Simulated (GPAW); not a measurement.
# A GW chain in GPAW: MoS2 (2H monolayer)

How does a plane-wave GW calculation on MoS2 (2H monolayer) run from the first input to the gap?

Main program and level: GPAW 26.7.0; PBE and many-body steps on it, plane waves.

**The experiments to reproduce.**

- Gap 2.161 ± 0.003 eV: free-particle direct gap at K; magneto-absorption of Rydberg excitons; 4 K; monolayer (exfoliated monolayer encapsulated in hBN, sample 1) (“Revealing exciton masses and dielectric properties of monolayer semiconductors with high magnetic fields”, 2019, pmc:6744484).

- Gap 1.895 eV: optical gap, neutral A exciton PL peak; photoluminescence; 4 K; monolayer (pristine CVD-grown monolayer) (“Sulfur Vacancy Related Optical Transitions in Graded Alloys of MoxW1-xS2 Monolayers”, 2023, arxiv:2308.14990).

- Gap 2.75 eV: quasiparticle (electronic) gap from STS, without graphene; scanning tunnelling spectroscopy; 77 K; monolayer (“Slow cooling and efficient extraction of C-exciton hot carriers in MoS2 monolayer”, 2017, pmc:5227064).

- Gap 1.8 eV: optical gap from photoluminescence peak; photoluminescence, 532 nm; 300 K; monolayer (CVD flakes on c-plane sapphire) on Al2O3 (“Growth of p-doped 2D-MoS2 on metal oxides from spatial atomic layer deposition”, 2022, arxiv:2202.06598).

- Gap 2.33 eV: quasiparticle gap onset from absorbance critical point analysis; optical absorbance, critical point analysis; 300 K; monolayer (exfoliated monolayer on hBN) on hBN (“Impact of intrinsic and extrinsic imperfections on the electronic and optical properties of MoS2”, 2019, arxiv:1905.01242).

This is a selection; 32 further reports are not listed.

Most raw output is cut from this account.

## (1) The starting structure

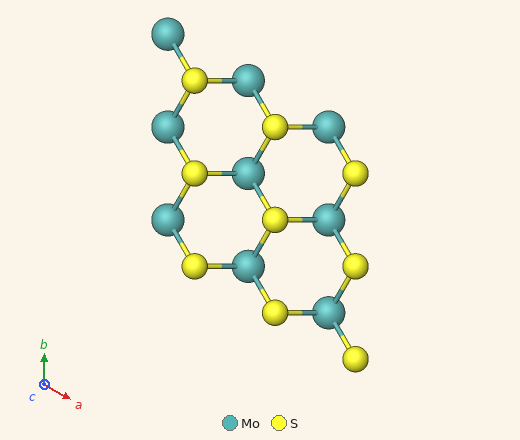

Start, viewed from above; molybdenum teal, sulfur yellow. 3×3×1 cells are drawn.

The cell holds 3 atoms: 1 Mo and 2 S. Cell: a = 3.468 Å, b = 3.468 Å, c = 14.400 Å, α = 90.0°, β = 90.0°, γ = 120.0°. Vacuum lies along c.

The start is a generated structure, not a measured one.

## (2) Relaxation

This step: GPAW 26.7.0; DFT, PBE, plane waves, PAW.

A relaxation at this level of theory: leftover forces would pass straight into the levels.

Contents of run.py:

```python
import json
import numpy as np
from gpaw.mpi import world
from ase import Atoms
from ase.constraints import FixSymmetry
from ase.filters import FrechetCellFilter
from ase.optimize import BFGS
from gpaw import GPAW, PW, FermiDirac

atoms = Atoms(['Mo', 'S', 'S'],
    cell=[[3.4681845800, 0.0000000000, 0.0000000000],
      [-1.7340922900, 3.0035359513, 0.0000000000],
      [0.0000000000, 0.0000000000, 14.4000000000]],
    scaled_positions=[[0.3333333333, 0.6666666667, 0.5000000000],
      [0.6666666667, 0.3333333333, 0.6175784361],
      [0.6666666667, 0.3333333333, 0.3824215639]],
    pbc=(True, True, False))
atoms.set_constraint(FixSymmetry(atoms))
atoms.calc = GPAW(mode=PW(550),
    xc='PBE',
    kpts={'size': (9, 9, 1), 'gamma': True},
    occupations=FermiDirac(0.02),
    convergence={'density': 1e-5},
    txt='relax.txt')
steps = []
opt = BFGS(FrechetCellFilter(atoms, mask=[1, 1, 0, 0, 0, 1]), logfile='bfgs.log')
opt.attach(lambda: steps.append([atoms.get_potential_energy(), atoms.cell[:], atoms.positions.copy(), atoms.get_forces()]))
converged = opt.run(fmax=0.03, steps=50)
res = {'converged': bool(converged), 'steps': steps, 'cell': atoms.cell[:], 'frac': atoms.get_scaled_positions()}

if world.rank == 0:
    with open('result.json', 'w') as f:
        json.dump(res, f, default=lambda x: x.tolist())
```

The run is started by

```sh
$ mpirun -n 8 gpaw python run.py
```

It took 68 s on 8 MPI ranks of Intel Xeon Platinum 8375C at 2.90GHz (Ice Lake), shared host; peak memory 1.6 GiB.

Step by step:

```tsv
step	energy less that of the first step (eV)	largest force (eV/Å)
1	0.0000	2.7141
2	-0.4124	2.2397
3	-1.0864	1.6984
4	-1.1790	0.0816
5	-1.1942	0.3062
6	-1.2084	0.4046
7	-1.2192	0.2899
8	-1.2234	0.0856
9	-1.2239	0.0085
```

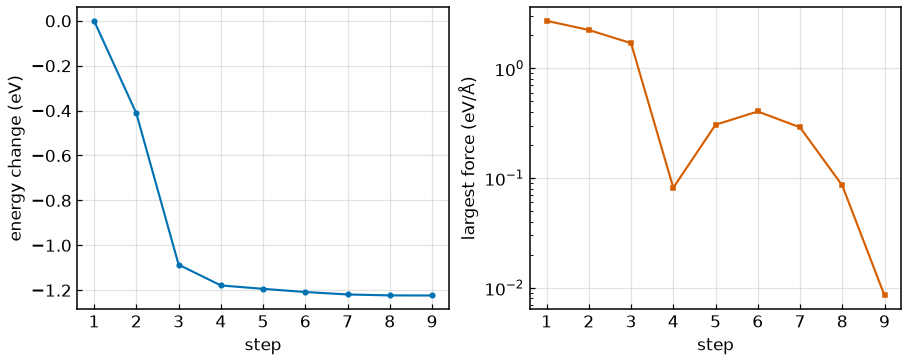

Energy and largest force along the relaxation.

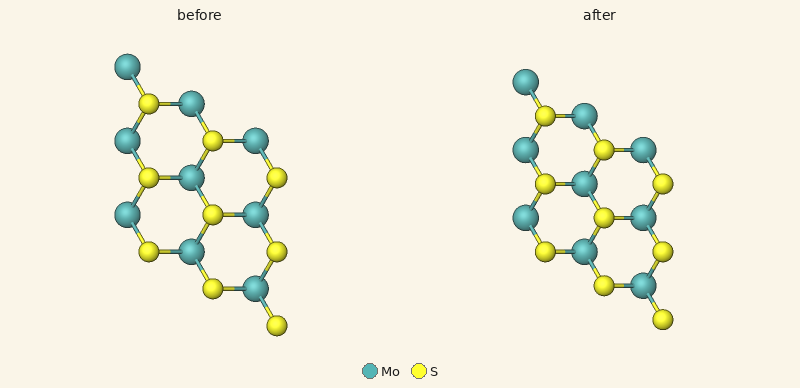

Before and after, at one scale.

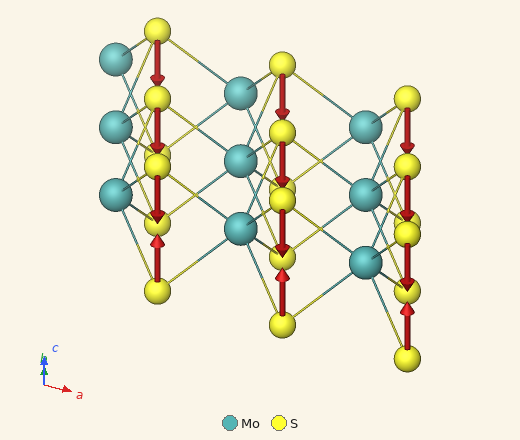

Displacements in the relaxation, exaggerated; the longest in the cell stands for 0.13 Å. 3×3×1 cells are drawn.

The atoms that moved most (Å):

```tsv
atom	dx	dy	dz	length
S2	0.000	0.000	-0.130	0.130
S3	0.000	0.000	0.130	0.130
```

Final coordinates:

```xyz
3
Lattice="3.1826 0.0000 0.0000 -1.5913 2.7562 0.0000 0.0000 0.0000 14.4000" Properties=species:S:1:pos:R:3
Mo    0.0000    1.8375    7.2000
S     1.5913    0.9187    8.7634
S     1.5913    0.9187    5.6366
```

## (3) Ground state

The ground-state density comes first.

Contents of run.py:

```python
import json
import numpy as np
from gpaw.mpi import world
from ase import Atoms
from gpaw import GPAW, PW, FermiDirac

atoms = Atoms(['Mo', 'S', 'S'],
    cell=[[3.1825805774, 0.0000000000, 0.0000000000],
      [-1.5912902887, 2.7561956296, 0.0000000000],
      [0.0000000000, 0.0000000000, 14.4000000000]],
    scaled_positions=[[0.3333333333, 0.6666666667, 0.5000000000],
      [0.6666666667, 0.3333333333, 0.6085687458],
      [0.6666666667, 0.3333333333, 0.3914312542]],
    pbc=(True, True, False))
calc = GPAW(mode=PW(450),
    xc='PBE',
    kpts={'size': (12, 12, 1), 'gamma': True},
    occupations=FermiDirac(0.001),
    nbands=-7,
    convergence={'density': 1e-6, 'bands': -3},
    maxiter=100,
    txt='gs.txt')
atoms.calc = calc
res = {'energy': atoms.get_potential_energy()}
kpts = calc.get_ibz_k_points()
res['kpts'] = kpts
res['eigenvalues'] = [calc.get_eigenvalues(kpt=k) for k in range(len(kpts))]
res['n_electrons'] = calc.get_number_of_electrons()
calc.write('gs.gpw')

if world.rank == 0:
    with open('result.json', 'w') as f:
        json.dump(res, f, default=lambda x: x.tolist())
```

The run is started by

```sh
$ mpirun -n 8 gpaw python run.py
```

The job ended after 12 s (8 MPI ranks; peak memory 1.3 GiB; 79 s of CPU time).

This step gave:

* total energy: -22.10 eV
* gap: 1.655 eV
* k of the valence top: 0, 0, 0
* k of the conduction bottom: 0.3333, 0.3333, 0
* least direct gap: 1.666 eV

The gap is indirect, with the least direct gap 0.011 eV higher.

## (4) Empty states on the mesh, 9×9×1 mesh, 215 bands

The sums over transitions need many empty states on a uniform mesh; this step solves for them.

Contents of run.py:

```python
import json
import numpy as np
from gpaw.mpi import world
from gpaw import GPAW

calc = GPAW('gs.gpw').fixed_density(kpts={'size': (9, 9, 1), 'gamma': True},
    parallel={'domain': 1, 'band': 1},
    txt='nscf.txt')
calc.diagonalize_full_hamiltonian(nbands=215)
calc.write('full.gpw', mode='all')
res = {}
kpts = calc.get_ibz_k_points()
res['kpts'] = kpts
res['eigenvalues'] = [calc.get_eigenvalues(kpt=k) for k in range(len(kpts))]
res['n_electrons'] = calc.get_number_of_electrons()

if world.rank == 0:
    with open('result.json', 'w') as f:
        json.dump(res, f, default=lambda x: x.tolist())
```

The run is started by

```sh
$ mpirun -n 8 gpaw python run.py
```

Run time: 51 s. Hardware: 8 MPI ranks; peak memory 5.1 GiB; 6.3 min of CPU time.

This step gave:

```
gap                                                           : 1.655 eV
k of the valence top                                          : 0, 0, 0
k of the conduction bottom                                    : 0.3333, 0.3333, 0
least direct gap                                              : 1.666 eV
k points computed                                             : 12
lowest point of the top converged band, above the valence top : 76.6465 eV
```

On this mesh the gap is 1.655 eV.

## (5) Screening and self-energy, 9×9×1 mesh, 95 bands, screening to 48 eV

Now the one-shot GW correction: screening in the RPA, then the self-energy of the levels asked for.

This step: G0W0 on PBE, plane waves, PAW.

Contents of run.py:

```python
import json
import numpy as np
from gpaw.mpi import world
from gpaw.response.g0w0 import G0W0

gw = G0W0('full.gpw',
    filename='gw',
    kpts=[0, 6],
    bands=(11, 15),
    ecut=48,
    nbands=95,
    truncation='2D',
    integrate_gamma='sphere',
    q0_correction=True,
    frequencies={'type': 'nonlinear', 'domega0': 0.15, 'omega2': 15.0},
    eta=0.1,
    nblocksmax=True)
gw.calculate()
res = {mode: {k: v for k, v in r.items() if k != 'sigma_eskwn'}
       for mode, r in gw.all_results.items()}

if world.rank == 0:
    with open('result.json', 'w') as f:
        json.dump(res, f, default=lambda x: x.tolist())
```

The run is started by

```sh
$ mpirun -n 8 gpaw python run.py
```

It took 87 s on 8 MPI ranks; peak memory 2.9 GiB.

This step gave:

- G0W0 gap on the points computed: 2.625 eV
- least direct G0W0 gap on the computed points: 2.625 eV
- Z at the valence top: 0.7330
- Z at the conduction bottom: 0.7302
- starting gap on the mesh: 1.655 eV
- k of the valence top: 0.3333, 0.3333, 0
- k of the conduction bottom: 0.3333, 0.3333, 0

The gap on the mesh goes from 1.65 eV to 2.62 eV, a correction of +0.97 eV.

Limits: finite bands, cutoff and mesh; no spin-orbit coupling. v1 is the top filled band, c1 the lowest empty one. The levels before and after the correction (eV, zero at the valence-band top of each column):

```tsv
	conduction bottom	valence top
Kohn-Sham	1.65	0.00
G0W0	2.62	0.00
```

```tsv
	level	energy (eV)
Kohn-Sham	(0.333 0.333 0) v2	-2.121
Kohn-Sham	(0.333 0.333 0) v1	-0.011
Kohn-Sham	(0.333 0.333 0) c1	1.655
Kohn-Sham	(0.333 0.333 0) c2	3.053
G0W0	(0.333 0.333 0) v2	-2.612
G0W0	(0.333 0.333 0) v1	0.000
G0W0	(0.333 0.333 0) c1	2.625
G0W0	(0.333 0.333 0) c2	3.939
```

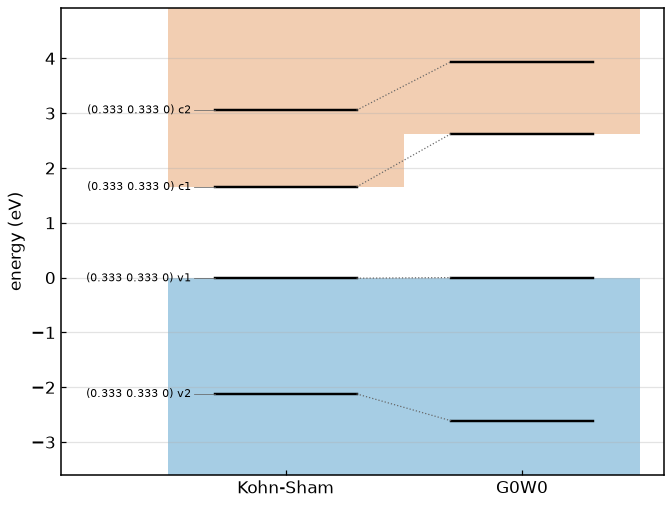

Levels before and after the correction. Shaded: valence and conduction bands.

## (6) Where the time went

Times are wall times on 8 MPI ranks of Intel Xeon Platinum 8375C at 2.90GHz (Ice Lake), shared host, good to a factor of about two.

```tsv
step	time	share	memory (GiB)
relaxation	68 s	31 %	1.6
ground state	12 s	5 %	1.3
empty states on the mesh	51 s	24 %	5.1
screening and self-energy	87 s	40 %	2.9
```

## (7) Results

```
PBE gap              : 1.65 eV, indirect (only 11 meV under the direct gap)
G0W0 gap on the mesh : 2.62 eV
GW settings          : 9×9×1 mesh, 95 bands, screening to 48 eV, full frequency, Hilbert transform
known limits         : not at the basis limit; no spin-orbit coupling
```

What this shows: G0W0 moves the gap on the mesh from 1.65 eV to 2.62 eV (+0.97 eV), with Z of 0.73 and 0.73 at the edges. Only 2 of the mesh's irreducible points were corrected, so a valley elsewhere could overtake. Against experiment, by G0W0@PBE: the direct gap of 2.62 eV lies +0.46 eV from the measured 2.161 ± 0.003 eV (electronic, 4 K, encapsulated, 2019); the direct gap of 2.62 eV lies +0.73 eV from the measured 1.895 eV (exciton, 4 K, 2023); the gap of 2.62 eV lies −0.13 eV from the measured 2.75 eV (electronic, 77 K, 2017); the direct gap of 2.62 eV lies +0.82 eV from the measured 1.8 eV (exciton, 300 K, on Al2O3, 2022); the gap of 2.62 eV lies +0.29 eV from the measured 2.33 eV (electronic, 300 K, on hBN, 2019). An exciton line or allowed optical edge lies below the quasiparticle gap by the binding energy; a forbidden edge can push the onset above it. The computed sheet is free-standing; a substrate or cover screens it further and lowers both gap and binding, while the exciton line moves little. The calculation has static nuclei and no excitons; a measured gap holds zero-point and thermal motion, which mostly lowers it. Bands and cutoff are finite, so the gap is not at the basis limit. The miss can reach some tenths of an eV and take either sign; the mesh is an error of its own. These stock PAW sets were not made for GW. In the G0W0 run levels were corrected at 2 k points alone, so a gap called «on the mesh» is the least over those, and an edge elsewhere would be missed. The many-body steps are scalar-relativistic: spin-orbit coupling is not in them.

[Paths, hosts, dates, memory and timing lines, banners, echoed tables and standing remarks are left out of the program output.]

[Logs are printed without paths, hosts, clocks, repeated set-up lines and the standing remarks that a program may print on its own settings, such as how far it seeks lower states.]

[Runs of the session that timed out or met a known fault of the program may be left out.]

[Hosts, paths, dates, database ids (printed as entryN), source tags and the programs' standing remarks are cut or masked in the printed files.]
